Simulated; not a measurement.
# Charge state −2 of Ga_C in C (Fd-3m), part 2 of 2

Wanted: the geometry of Ga_C at charge −2 in C (Fd-3m), and the states that it brings. We take a cell of 128 host atoms with 1 C taken out and 1 Ga put in.

Plane-wave PAW DFT, PBEsol; relaxation and single points of a defect supercell at fixed charge in a uniform background.

So far: The starting structure; Geometry, PBEsol.

### 3. Single point on the relaxed structure

Level of this step: plane-wave PAW DFT, PBEsol; single point of a charged defect supercell on the structure relaxed with PBEsol.

The relaxed structure is kept and the sampling changed to a 2×2×2 shifted mesh. This run also reports how far each state near the gap is spread, and the spin density at the nuclei.

The sampling is now a 2×2×2 shifted mesh.

Contents of qm2_M1.point/input.yaml:

```yaml
crystal:
  checkpoint: "../qm2_M1.relax.run"
  host: checkpoint
total_charge: -2
basis:
  ecutwfc: 420
  xc_grid: 2
hamiltonian:
  xc: pbesol
kpoints:
  mp_grid: { grid: [2, 2, 2], shift: [0.5, 0.5, 0.5] }
magnetization:
  spin_polarized: true
  initial_magnetization: 1
  spin_locking: { lock_magnetization: hard }
scf:
  occupations: { method: fermi_dirac, width: 0.01 }
  max_iter: 60
output:
  forces: true
  eigenvalues: true
  charged_corrections:
    epsilon: 5.87
    static_epsilon: 5.87
    defect_position: [0.5, 0.5, 0.5]
  eigenstates: { localisation: true }
  populations: true
  efg: {}
checkpoint:
  read: "../qm2_M1.relax.run"
  write: "../qm2_M1.point.run"
  compress: false
  write_wavefunctions: false
  write_every: 100000
```

On the command line:

```bash
$ dft run input.yaml --threads 8 --pin off --max-ram 22609MiB --backend cpu --events-out ev --progress --plain --runs-dir out
```

Numbers of over 12 decimals in the logs are rounded to 6 here.

What it wrote:

```text
[...]
crystal.checkpoint: the structure is that of <dir>, a `relax` run, at its step 7: its result, under pbesol at a charge of -2 e; 128 atoms read, 0 with a starting moment; crystal.structure_sha256 for this input is
[...]
Crystal: 128 atoms, lattice volume = 718.125 Å³
Basis set: ecut = 420 eV, 14163 PW (Γ), exchange–correlation on 144×144×144 points (8 copies of the dense FFT grid, shifted against one another)
Bands: 390, of which v1, the nominal top of the filled ones, is band 262 counted from 1 (261 counted from 0)
Symmetry: 1 space group operations
[...]
k-points: 4 of 8 (time reversal used)
[...]
Starting moments: Σ|m| = 1 μB on 128 of 128 sites; this step starts from the density that it was given
[...]
iter 1 solved again at ethr=9.24e-6 eV; its pass at ethr=3.10e-3 eV (dr2=4.83e-2 eV) is discarded
[...]
SCF iter   8: F=-35029.241007 eV  HF=-35029.241007 eV  |F-HF|=1.82e-10  |Δ(HF+E_count)|=   1.15e-8  Δρ=1.90e-7 (↑1.82e-7 ↓1.90e-7)  dr2=6.94e-10  dr2_m=3.14e-11  M=1.000 μB ∫|m|=1.000 μB  ethr=2.57e-12  ⟨swp⟩=2.0  Hψ=5246  notcnv=0
SCF 1 converged in 8 iterations: F = -35029.241007 eV  dr2 = 6.94e-10
[...]
SCF converged after 8 iterations
Stability checked in part: among states of this total moment the steps that led to this state did not find it unstable. No probe was made; neither looks for a lower state of another moment (fixed_total_moment; see scf.lower_state_search)
Magnetization: 1.0000 μB (262.0000 up, 261.0000 down)
Absolute magnetization: 1.0000 μB (∫|ρ↑−ρ↓|, with the PAW one-centre terms)
[...]
Per-site moments (μB) at R_I (Å): [(0.00303846, 0.635195), (0.00287488, 0.634867), (0.00313496, 0.634104), [... 125 left out ...]
Free energy (F): -35029.241007 eV
[...]
Internal energy: -35029.234452 eV  (E = F + TS)
E sigma→0 (E₀):  -35029.237729 eV
Entropy (-TS):   -0.006555 eV (-0.051 meV/atom)
Fermi energy:    17.979610 (↑ 17.983734, ↓ 16.115928) eV
[...]
--- Forces (eV/Å), atoms counted from 1 ---
  atom   1  C     -0.01362901     0.03640566    -0.01409616
  atom   2  C      0.01795878    -0.04180784     0.01615518
  [... 50 atoms left out ...]
  atom  53  C     -0.20328974     0.09637831     0.07148363
  atom  54  C      0.02390025     0.04534896     0.03193221
  atom  55  C      0.01626138     0.01161405     0.08338185
  [... 5 atoms left out ...]
  atom  61  C     -0.07204461     0.22782974     0.15952214
  [... 16 atoms left out ...]
  atom  78  C     -0.03352370    -0.07142459    -0.03493718
  [... 5 atoms left out ...]
  atom  84  C      0.03092995     0.04593299     0.02068456
  atom  85  Ga     0.02250510     0.04580636     0.03014339
  atom  86  C     -0.07897977    -0.11301195    -0.08219912
  atom  87  C     -0.00186723    -0.01114201    -0.06297486
  [... 5 atoms left out ...]
  atom  93  C      0.04042045     0.00878462     0.04111515
  [... 35 atoms left out ...]
  max |Σ_I F_I| component: 1.61e-6 eV/Å
--- PAW observables at the nuclei: V_zz in 10²¹ V/m², potentials from the cell's mean, atoms counted from 1 ---
  [... 104 lines on atoms farther from the defect left out ...]
  atom  53  C  V_zz =    -0.833210   η = 0.2962   by run symmetry: allowed
            electrostatic potential = -419.680443 V   contact ρ = 859.113277 e/Å³   contact ρ_s (e/Å³): all electrons +0.038965, valence +0.040660
  atom  54  C  V_zz =    -4.370804   η = 0.0043   by run symmetry: allowed
[...]
atom  55  C  V_zz =    -0.809679   η = 0.2694   by run symmetry: allowed
[...]
atom  61  C  V_zz =    -0.819181   η = 0.3235   by run symmetry: allowed
[...]
atom  78  C  V_zz =    -4.382139   η = 0.0083   by run symmetry: allowed
[...]
atom  84  C  V_zz =    -4.370658   η = 0.0040   by run symmetry: allowed
[...]
atom  85  Ga V_zz =    +0.210800   η = 0.3777   by run symmetry: allowed
[...]
atom  86  C  V_zz =    -4.384330   η = 0.0021   by run symmetry: allowed
[...]
atom  87  C  V_zz =    -0.806382   η = 0.3089   by run symmetry: allowed
[...]
atom  93  C  V_zz =    -0.810153   η = 0.2758   by run symmetry: allowed
[...]
--- Charged-cell corrections in eV (Makov–Payne, q = -2.000 e, ε = 5.870) ---
[...]
E_corr1          = +1.582401  (monopole, q²α_M/2εL)
[...]
--- Band table (eV; the first three rows and the last of 8) ---
[...]
[... further k-points left out ...]
--- Löwdin populations: 128 sites ---
  site symbol       q [e]    m [muB]
     0      C      3.9996     0.0074
     1      C      4.0001     0.0075
  [... 50 atoms left out ...]
    52      C      3.9848     0.0060
    53      C      4.2721     0.0030
    54      C      3.9850     0.0059
  [... 5 atoms left out ...]
    60      C      3.9850     0.0059
  [... 16 atoms left out ...]
    77      C      4.2723     0.0029
  [... 5 atoms left out ...]
    83      C      4.2721     0.0030
    84     Ga     12.4026     0.0056
    85      C      4.2716     0.0024
    86      C      3.9847     0.0054
  [... 5 atoms left out ...]
    92      C      3.9849     0.0054
  [... 35 atoms left out ...]
  spilling = 0.003353 (of n_electrons = 523.000000)
```

Run time: 2.7 min. Hardware: 8 threads of Arm Neoverse V2, shared host; peak memory 9.5 GiB.

Reading the cycles: dr2 is the Hartree energy of the density residual (eV), the measure of convergence; HF is the Harris–Foulkes estimate of the energy, which meets the free energy F at convergence.

Under PBEsol at a 2×2×2 shifted mesh the largest force component on this structure is 0.30 eV/Å, so it isn't at rest in these settings.

From eigenstates.tsv, first k-point; energies on the run's zero. The participation number counts the atoms that a state is spread over, of 128; bands count from 0.

| spin | band | energy (eV) | occupation | participation | largest share on | share |
| --- | --- | --- | --- | --- | --- | --- |
| down | 255 | 12.694 | 1.00 | 107.2 | C86 | 0.03 |
| down | 256 | 13.097 | 1.00 | 93.5 | C54 | 0.04 |
| down | 257 | 13.100 | 1.00 | 93.0 | C78 | 0.05 |
| down | 258 | 13.949 | 1.00 | 10.1 | C86 | 0.27 |
| down | 259 | 14.256 | 1.00 | 13.2 | C78 | 0.22 |
| down | 260 | 14.261 | 1.00 | 13.4 | C84 | 0.17 |
| down | 261 | 18.071 | 0.00 | 113.9 | C31 | 0.01 |
| down | 262 | 18.154 | 0.00 | 117.5 | C77 | 0.01 |
| down | 263 | 18.195 | 0.00 | 117.5 | C127 | 0.02 |
| down | 264 | 18.199 | 0.00 | 117.0 | C125 | 0.01 |
| down | 265 | 18.203 | 0.00 | 117.4 | C103 | 0.01 |
| up | 255 | 12.683 | 1.00 | 107.2 | C86 | 0.03 |
| up | 256 | 13.087 | 1.00 | 93.6 | C54 | 0.04 |
| up | 257 | 13.090 | 1.00 | 93.1 | C78 | 0.05 |
| up | 258 | 13.942 | 1.00 | 10.1 | C86 | 0.27 |
| up | 259 | 14.249 | 1.00 | 13.2 | C78 | 0.22 |
| up | 260 | 14.254 | 1.00 | 13.4 | C84 | 0.17 |
| up | 261 | 18.048 | 0.00 | 113.5 | C31 | 0.01 |
| up | 262 | 18.133 | 0.00 | 116.1 | C77 | 0.01 |
| up | 263 | 18.173 | 0.00 | 115.7 | C127 | 0.02 |
| up | 264 | 18.179 | 0.00 | 117.0 | C113 | 0.01 |
| up | 265 | 18.183 | 0.00 | 117.1 | C94 | 0.01 |

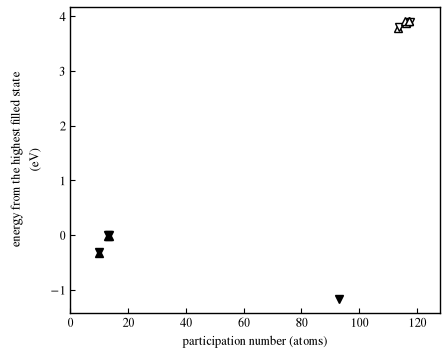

States next to the filling edge at the first k-point: energy against spread. Filled marks are occupied, open marks empty; triangles up and down are the spins.

Valence electrons by atom (Löwdin), nearest atoms first, with the excess over far atoms of the same element, which can also hold differences between inequivalent host sites (the log counts sites from 0):

```
atom  distance from the centre (Å)  electrons  excess
Ga85                          0.00     12.403       -
 C54                          1.77      4.272   0.272
 C86                          1.78      4.272   0.272
 C84                          1.78      4.272   0.272
 C78                          1.78      4.272   0.272
 C93                          2.55      3.985  -0.015
 C55                          2.56      3.985  -0.015
 C87                          2.56      3.985  -0.015
```

The atoms' spheres hold 0.36 of the 1 μB, none over 0.01 μB.

Isotropic hyperfine couplings from the contact spin densities (Fermi contact term with core polarisation, no dipolar part), the largest:

```
atom  isotope  distance from the centre (Å)  contact spin density (e/Å³)  A (MHz)
C128      13C                          5.82                        0.139     23.2
 C43      13C                          6.15                        0.122     20.4
 C35      13C                          4.35                        0.115     19.2
C119      13C                          4.36                        0.112     18.7
 C33      13C                          5.62                        0.111     18.4
  C3      13C                          5.61                        0.111     18.4
Ga85     69Ga                          0.00                        0.115     18.4
  C9      13C                          5.62                        0.110     18.2
 C41      13C                          4.35                        0.110     18.2
 C11      13C                          4.36                        0.109     18.2
```

From the caveats of place-levels on the PBEsol run of this state at a 2×2×2 shifted mesh, each cut to its opening words:

- charge −2 (1 μB): it parts from the run at its places by a charge that spreads by about 2.2 Å along one vector (1.4 Å or more is wide), by its potential at epsilon 5.87, taken [...]
- charge −2 (1 μB): a band-filling correction moves a carrier to the host's band edge, which changes its energy by -1.139 eV
- charge −2 (1 μB): its moments are held at its close (magnetization.spin_locking), by a field of 0.004 eV a Bohr magneton, and its energy and levels are of the state that this [...]

### 4. What came out

* charge: −2
* total moment: 1.00 μB, locked in the input
* energy gained in the first finished relaxation of this state as set up: 16.29 eV, from the randomly displaced start
* largest displacement from the ideal sites: 0.24 Å
* neighbours of Ga85: C 1.78, C 1.78, C 1.78, C 1.78, C 2.56, C 2.56, C 2.56, C 2.56, C 2.56, C 2.56, C 2.56, C 2.56, C 2.56, C 2.56 Å
* move of Ga85 off its site: 0.00 Å
* states at the filling edge: filled in part

At charge −2 the cell relaxes by 16.29 eV from its start (a figure that depends in part on that start) in its first finished relaxation; after the last one (PBEsol) atoms stand up to 0.24 Å from the ideal sites. place-levels (PBEsol) holds charge −2 at 1 μB, and puts (−1/−2) at 4.04 eV (with band filling) above the valence top, with a gap of 4.02 eV. The energy fell by 16.290 eV from the randomly displaced start; against the sites as typed, C86 ends farthest off, by 0.24 Å, once the mean shift is taken out. Against a neutral run at the same places, place-levels reads the difference in charge as wide (2.25 Å where it is widest against the cell, wide from 1.42 Å); the carrier so read can be that of either run. Under PBEsol at a 2×2×2 shifted mesh, some levels at the filling edge are filled in part, under a smearing of 0.01 eV. Under PBEsol at a 2×2×2 shifted mesh, the place-levels run that reads this state adds a band-filling term of -1.14 eV, which it does where it finds carriers beyond a band edge of the host. Under PBEsol the spin or a carrier reads as spread out; as far as it is, those hyperfine couplings shrink as the cell grows and aren't those of a centre alone. Limits: PBEsol makes the gap too small and tends to spread out bound carriers; force components of up to 0.30 eV/Å remain in a run at the final settings.

[Logs are printed without paths, hosts, clocks, repeated set-up lines and the standing remarks that a program may print on its own settings, such as how far it seeks lower states.]

[Hosts, paths, dates, database ids (printed as entryN), source tags and the programs' standing remarks are cut or masked in the printed files.]

[A defect's name tells the site on which it was built; relaxed atoms can leave that site.]

[For some hosts the program warned that the k-mesh of the response run may be too coarse for force constants and the static dielectric constant; such warnings are not shown here.]
